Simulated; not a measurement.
# The self-interstitial Si_i (4-fold void) in Si3N4 (P6_3/m) at charge 0, part 2 of 2

Aim: the structure, spin and electronic states of Si_i (4-fold void) in Si3N4 (P6_3/m) with charge 0. The model is a cell of 126 host atoms with 1 Si put in.

Plane-wave PAW DFT, PBEsol; relaxation and single points of a defect supercell.

So far: The structure; Relaxing the atoms, PBEsol.

## 2. Relaxing the atoms, PBEsol (continued)

Level of this step: plane-wave PAW DFT, PBEsol; relaxation of all atoms of a defect supercell; PAW set soft_1.

The steps of the relaxation:

| step | energy less that of the first step (eV) | largest force component (eV/Å) |
| --- | --- | --- |
| 1 | 0.0000 | 4.8131 |
| 2 | -4.3568 | 2.2276 |
| 3 | -6.5584 | 0.4862 |
| 4 | -6.5717 | 0.7310 |
| 5 | -6.6987 | 0.1563 |
| 6 | -6.7072 | 0.0774 |
| 7 | -6.6817 | 0.4411 |
| 8 | -6.7143 | 0.0574 |
| 9 | -6.7076 | 0.2612 |
| 10 | -6.7166 | 0.0208 |
| 11 | -6.7170 | 0.0253 |
| 12 | -6.7172 | 0.0194 |

Relaxation steps 7, 9 were tried and not accepted.

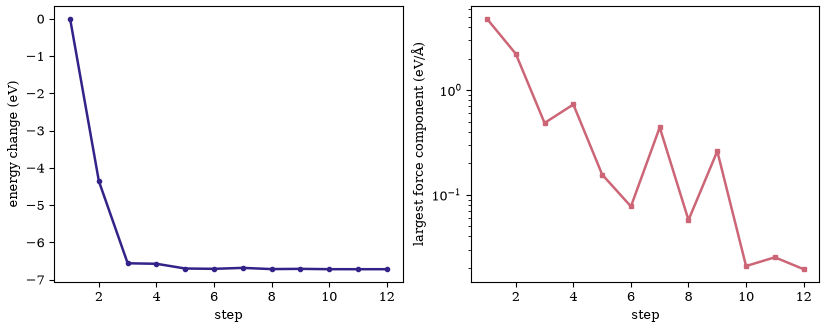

Energy and largest force along the relaxation.

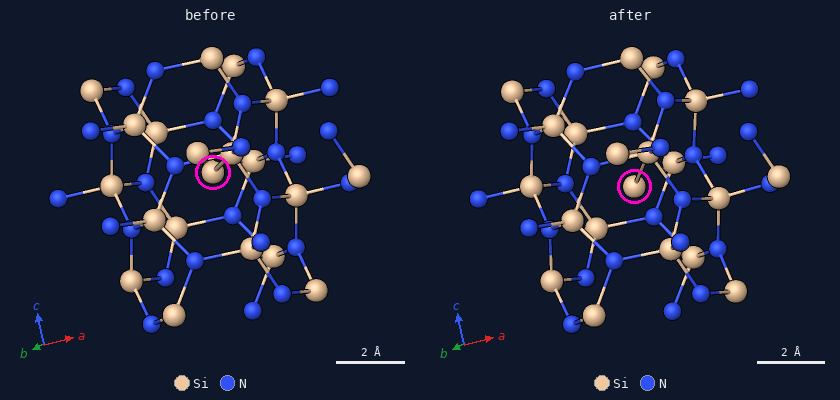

Before and after: the atoms that start within 5 Å of the centre. Si127, which moves most, is ringed if it is among them.

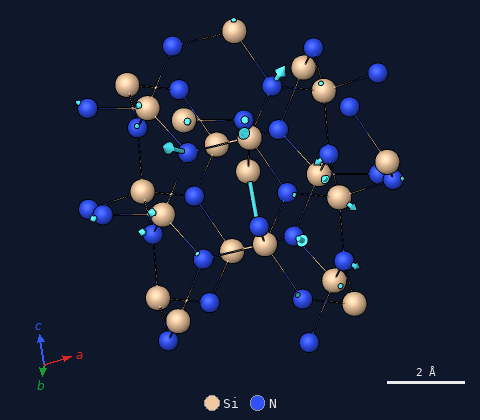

Displacements in the relaxation from the typed sites near the centre, exaggerated, the mean shift taken out; the longest in the cell stands for 0.44 Å.

The atoms that moved most (Å, from the sites as typed, ahead of the random displacement, the mean shift of all atoms taken out):

| atom | dx | dy | dz | length |
| --- | --- | --- | --- | --- |
| Si127 | -0.160 | 0.128 | -0.387 | 0.438 |
| N25 | 0.109 | -0.289 | 0.001 | 0.309 |
| N38 | -0.094 | 0.163 | -0.012 | 0.188 |
| N71 | 0.159 | 0.017 | 0.091 | 0.184 |
| Si2 | -0.128 | 0.035 | 0.081 | 0.156 |
| Si5 | 0.040 | 0.068 | -0.079 | 0.111 |
| Si7 | 0.014 | -0.091 | 0.005 | 0.092 |
| N35 | -0.043 | -0.067 | -0.043 | 0.090 |

The largest force component ends at 0.0194 eV/Å, within the tolerance of 0.02 eV/Å. The energy fell by 6.72 eV, counted from the randomly displaced start.

Neighbours of Si127 at the end:

| atom | distance (Å) |
| --- | --- |
| N35 | 2.154 |
| N29 | 2.178 |
| Si2 | 2.383 |
| Si5 | 2.561 |
| N25 | 2.741 |
| Si11 | 2.829 |
| N38 | 2.835 |
| N40 | 2.881 |
| N31 | 2.883 |

## 3. Levels and charges at this geometry

The relaxed structure is kept and the sampling changed to a 2×2×2 shifted mesh. This run also reports how far each state near the gap is spread.

The sampling is now a 2×2×2 shifted mesh.

The input, q0.point/input.yaml:

```yaml
crystal:
  checkpoint: "../q0.relax.run"
  host: checkpoint
basis:
  ecutwfc: 420
  xc_grid: 2
hamiltonian:
  xc: pbesol
  pseudopotentials: { kind: paw, paw: { folder: soft_1 }, xc_functional: pbe }
kpoints:
  mp_grid: { grid: [2, 2, 2], shift: [0.5, 0.5, 0.5] }
scf:
  occupations: { method: fermi_dirac, width: 0.01 }
  max_iter: 80
output:
  forces: true
  eigenvalues: true
  charged_corrections:
    epsilon: [4.29, 4.29, 4.37]
    static_epsilon: [8.29, 8.29, 8.25]
    defect_position: [0.353657, 0.639349, 0.218405]
  eigenstates: { localisation: true }
  populations: true
  band_densities: [{ bands: [v1, v1] }, { bands: [c1, c1] }]
  write_density: true
  write_potential: true
  volumetric_format: npy
checkpoint:
  read: "../q0.relax.run"
  write: "../q0.point.run"
  compress: false
  write_wavefunctions: false
  write_every: 100000
```

On the command line:

```sh
> dft run input.yaml --threads 8 --pin off --max-ram 15073MiB --backend cpu --events-out ev --progress --plain --runs-dir out
```

Numbers of over 12 decimals in the logs are rounded to 6 here.

Log:

```text
[...]
crystal.checkpoint: the structure is that of <dir>, a `relax` run, at its step 12: its result, under pbesol at a charge of 0 e; 127 atoms read, 0 with a starting moment; crystal.structure_sha256 for this input is
[...]
Crystal: 127 atoms, lattice volume = 1318.628 Å³
Basis set: ecut = 420 eV, 25805 PW (Γ), exchange–correlation on 180×180×120 points (8 copies of the dense FFT grid, shifted against one another)
Bands: 417, of which v1, the nominal top of the filled ones, is band 290 counted from 1 (289 counted from 0)
Symmetry: 1 space group operations
[...]
k-points: 4 of 8 (time reversal used)
[...]
Stability of the state it starts from, as read at its close in the unpolarized treatment: not read negative (Ritz values of 1 − χ₀K, real part plus size of imaginary part, from 1.1 to 1.7, by its mixing steps under no symmetry)
[...]
iter 1 solved again at ethr=1.06e-7 eV; its pass at ethr=3.10e-3 eV (dr2=6.12e-4 eV) is discarded
[...]
SCF iter   4: F=-61579.946005 eV  HF=-61579.946005 eV  |F-HF|=3.32e-9  |Δ(HF+E_count)|=   6.01e-8  Δρ=2.26e-6  dr2=7.48e-8  ethr=1.72e-11  ⟨swp⟩=15.0  Hψ=12167  notcnv=0
SCF 1 converged in 4 iterations: F = -61579.946005 eV  dr2 = 7.48e-8
[...]
SCF converged after 4 iterations
Free energy (F): -61579.946005 eV
[...]
Internal energy: -61579.946005 eV  (E = F + TS)
E sigma→0 (E₀):  -61579.946005 eV
Fermi energy:    11.332220 eV
[...]
--- Forces (eV/Å), atoms counted from 1 ---
  atom   1  Si     0.00013904    -0.00564544    -0.00026365
  atom   2  Si     0.01208883     0.02083424     0.00232135
  [... 2 atoms left out ...]
  atom   5  Si    -0.00637619    -0.00496173    -0.00069909
  [... 5 atoms left out ...]
  atom  11  Si    -0.00070917    -0.00993344    -0.00334523
  [... 13 atoms left out ...]
  atom  25  N     -0.00791189    -0.00552029    -0.00169545
  [... 3 atoms left out ...]
  atom  29  N      0.00505959    -0.00232760     0.00565976
  [... 5 atoms left out ...]
  atom  35  N     -0.00431166     0.00470846     0.00337403
  [... 4 atoms left out ...]
  atom  40  N      0.00252081    -0.00519351     0.00044064
  [... 6 atoms left out ...]
  atom  47  Si    -0.00099716    -0.01104380    -0.00250962
  [... 23 atoms left out ...]
  atom  71  N      0.00298112     0.00190627     0.00280000
  [... 55 atoms left out ...]
  atom 127  Si    -0.00441589     0.01635449    -0.00000582
  max |Σ_I F_I| component: 4.52e-5 eV/Å
--- Band table (eV) ---
[...]
[... further k-points left out ...]
--- Löwdin populations: 127 sites ---
  site symbol       q [e]
     0     Si      2.6452
     1     Si      2.8135
  [... 2 atoms left out ...]
     4     Si      2.6852
  [... 5 atoms left out ...]
    10     Si      2.6712
  [... 13 atoms left out ...]
    24      N      5.8740
  [... 3 atoms left out ...]
    28      N      5.8060
  [... 5 atoms left out ...]
    34      N      5.8083
  [... 4 atoms left out ...]
    39      N      5.8775
  [... 6 atoms left out ...]
    46     Si      2.6549
  [... 23 atoms left out ...]
    70      N      5.8909
  [... 55 atoms left out ...]
   126     Si      3.9961
  spilling = 0.014164 (of n_electrons = 580.000000)
--- Band densities, each state counted as filled ---
  window                                       electrons  max residual (eV)  cut levels
  bands: [v1, v1]                               2.000000             3.3e-9           0
  bands: [c1, c1]                               2.000000             3.0e-4           0
```

Wall time 1.9 min (8 threads of Arm Neoverse V2, shared host); peak memory 9.1 GiB.

The column dr2 measures how far the density is from self-consistency, as an energy; F and HF (Harris–Foulkes) agree once it is small.

Under PBEsol at a 2×2×2 shifted mesh the largest force component on this structure is 0.02 eV/Å.

States next to the filling edge at the first k-point, on the run's own zero (eigenstates.tsv). The participation number counts the atoms that a state is spread over, of 127; bands count from 0.

| spin | band | energy (eV) | occupation | participation | largest share on | share |
| --- | --- | --- | --- | --- | --- | --- |
| both | 284 | 7.895 | 2.00 | 30.2 | N64 | 0.07 |
| both | 285 | 7.928 | 2.00 | 27.7 | N19 | 0.08 |
| both | 286 | 7.970 | 2.00 | 70.4 | N37 | 0.03 |
| both | 287 | 8.066 | 2.00 | 25.7 | N20 | 0.13 |
| both | 288 | 8.366 | 2.00 | 7.1 | Si127 | 0.32 |
| both | 289 | 10.662 | 2.00 | 4.8 | Si127 | 0.43 |
| both | 290 | 12.005 | 0.00 | 6.7 | Si127 | 0.36 |
| both | 291 | 12.507 | 0.00 | 13.4 | Si127 | 0.23 |
| both | 292 | 12.778 | 0.00 | 87.6 | Si5 | 0.03 |
| both | 293 | 12.817 | 0.00 | 100.7 | Si11 | 0.03 |
| both | 294 | 12.837 | 0.00 | 107.2 | Si102 | 0.02 |

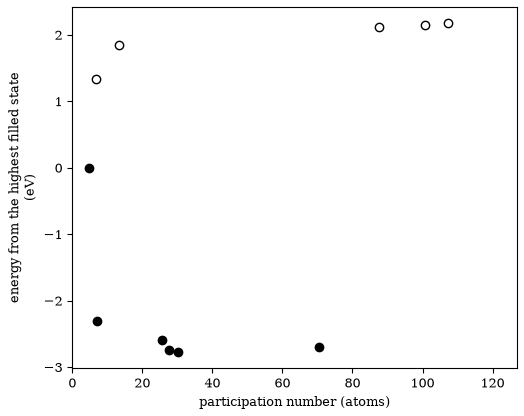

States next to the filling edge at the first k-point: energy against spread. Filled marks are occupied, open marks empty.

Under PBEsol at the first k-point of a 2×2×2 shifted mesh, the highest filled state is spread over 5 of 127 atoms, and the lowest empty one, 1.34 eV above it, is spread over 7 of 127 atoms.

Löwdin populations of the atoms near the centre, and their excess over far atoms of the same element, which can also hold differences between inequivalent host sites (the log counts sites from 0):

| atom | distance from the centre (Å) | electrons | excess |
| --- | --- | --- | --- |
| Si127 | 0.44 | 3.996 | 1.352 |
| Si2 | 2.09 | 2.813 | 0.170 |
| N35 | 2.12 | 5.808 | -0.094 |
| N29 | 2.20 | 5.806 | -0.097 |
| N25 | 2.51 | 5.874 | -0.029 |
| Si5 | 2.69 | 2.685 | 0.042 |
| N71 | 2.72 | 5.891 | -0.012 |
| Si47 | 2.89 | 2.655 | 0.011 |

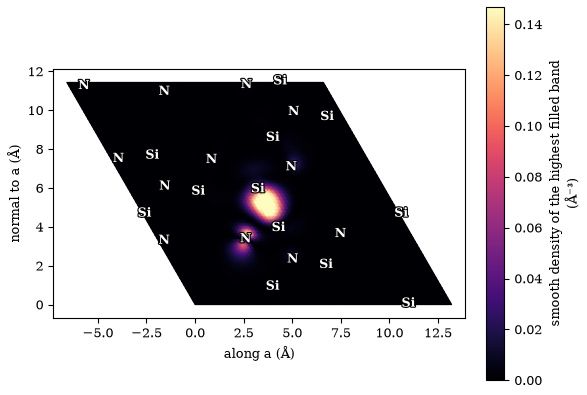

Smooth density of the highest filled band in the ab plane at fractional z = 0.218, through the centre, with atoms of Si and N within 0.45 Å of it.

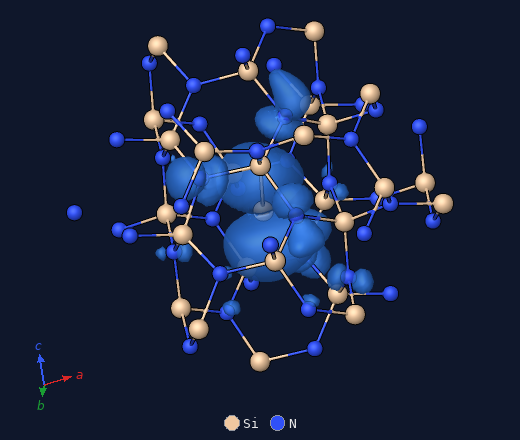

Surface of smooth density of the highest filled band = 0.016 Å⁻³, which holds about 70 % of the integral of its size. Atoms within 5.5 Å of the centre are drawn. Bonds to atoms that aren't drawn are left out.

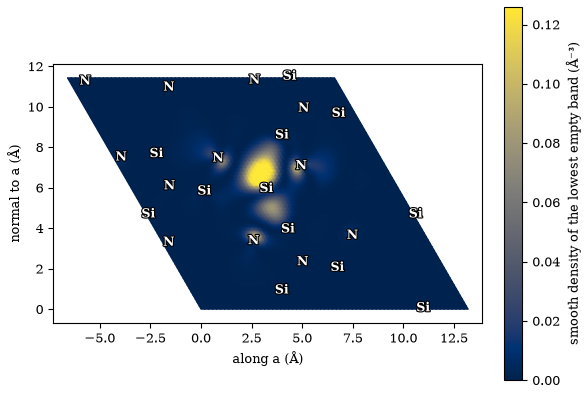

Smooth density of the lowest empty band in the ab plane at fractional z = 0.218, through the centre, with atoms of Si and N within 0.45 Å of it.

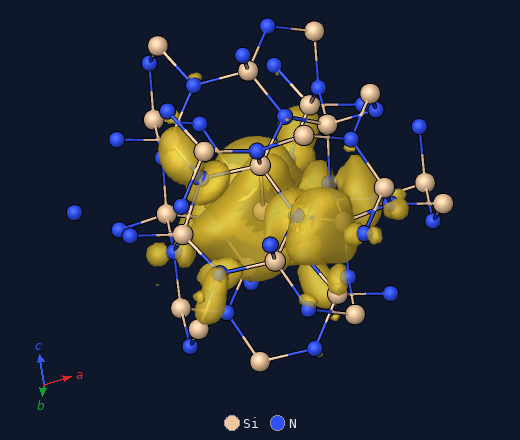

Surface of smooth density of the lowest empty band = 0.0074 Å⁻³, which holds about 70 % of the integral of its size. Atoms within 5.5 Å of the centre are drawn. Bonds to atoms that aren't drawn are left out.

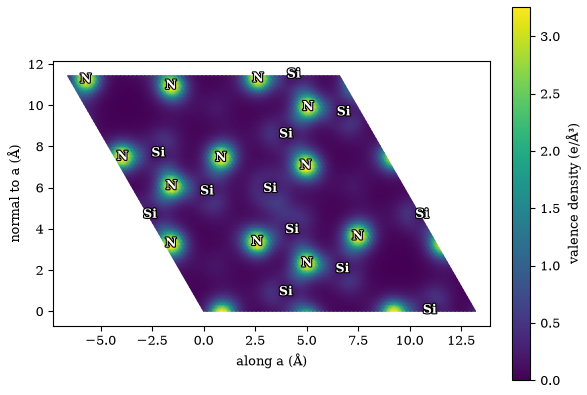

Valence density in the ab plane at fractional z = 0.218, through the centre, with atoms of Si and N within 0.45 Å of it. It is the smooth field of the valence electrons, not physical close to the nuclei.

## 4. Summary of results

| Item | Value |
| --- | --- |
| charge | 0 |
| total moment | none, the run has no spin polarisation |
| energy gained in the first finished relaxation of this state as set up | 6.72 eV, from the start as set up |
| largest displacement from the places given at the start | 0.44 Å |
| neighbours of Si127 | N 2.15, N 2.18, Si 2.38, Si 2.56, N 2.74, Si 2.83, N 2.84, N 2.88, N 2.88 Å |
| highest filled state at the first k-point | spread over 5 of 127 atoms |
| lowest empty state at the first k-point | 1.34 eV above it, spread over 7 of 127 atoms |

What this shows: At charge 0 the cell relaxes by 6.72 eV from its start (a figure that depends in part on that start) in its first finished relaxation; after the last one (PBEsol) atoms stand up to 0.44 Å from the places given at the start; at the first k-point the highest filled state is spread over 5 of 127 atoms and the lowest empty one lies 1.34 eV above it. The energy fell by 6.717 eV from the randomly displaced start; against the sites as typed, Si127 ends farthest off, by 0.44 Å, once the mean shift is taken out. What this leaves open: the images are only 8.7 Å apart; PBEsol makes the gap too small and tends to spread out bound carriers.

[Logs are printed without paths, hosts, clocks, repeated set-up lines and the standing remarks that a program may print on its own settings, such as how far it seeks lower states.]

[Hosts, paths, dates, database ids (printed as entryN), source tags and the programs' standing remarks are cut or masked in the printed files.]

[A defect's name tells the site on which it was built; relaxed atoms can leave that site.]

[For some hosts the program warned that the k-mesh of the response run may be too coarse for force constants and the static dielectric constant; such warnings are not shown here.]
